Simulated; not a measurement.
# Electron bands of La₂O₃

La₂O₃ (space group P6/mmm, No. 191), a = 6.303 Å and c = 3.252 Å. The plot shows bands taken from a PBEsol calculation by the program (a plane-wave cutoff of 600 eV and 6 × 6 × 8 k-points). Dots are the computed points. Zero is the top of the valence band.

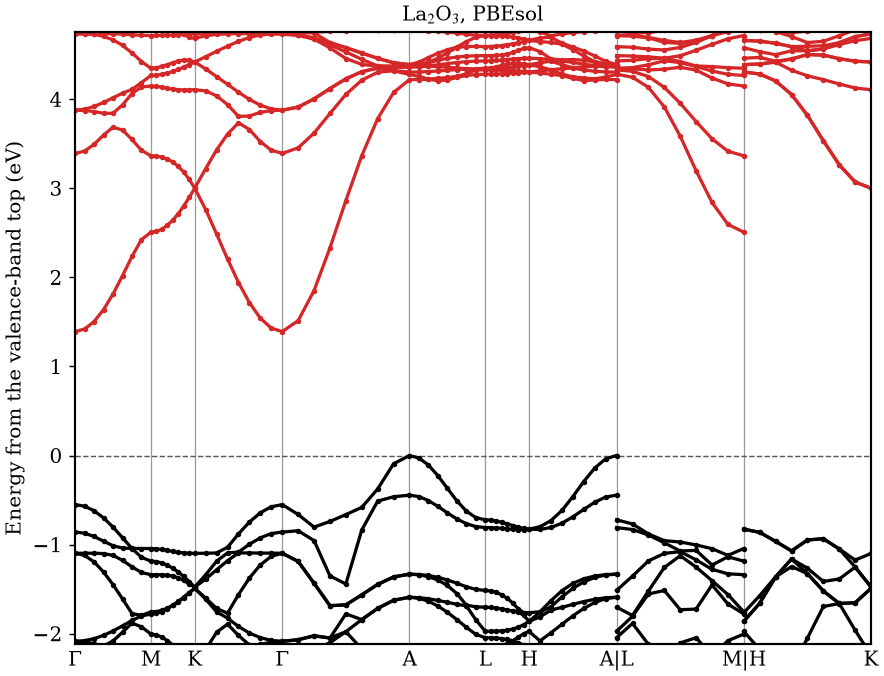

## Read from the plot

1. Where on the path is the highest filled state?
2. Where does the lowest empty state lie?
3. Is the gap on this path direct, and how large is it?

## Answers

1. At A.
2. At Γ.
3. Indirect, 1.39 eV; the smallest vertical gap is 1.94 eV.

Gaps from PBEsol tend to fall short of measured ones, often by a third or more. The structure is taken as given: this run doesn't tell whether it is the form that the compound takes at room conditions.

The run (SCF, dense-mesh levels and bands, from a saved state, PBEsol, La2O3, 5 atoms, k-mesh 6×6×8, cutoff 600 eV, dense mesh 12×12×16) took 12 s on 4 threads of Arm Neoverse V2, shared host. The earlier runs whose files it reads are not counted.
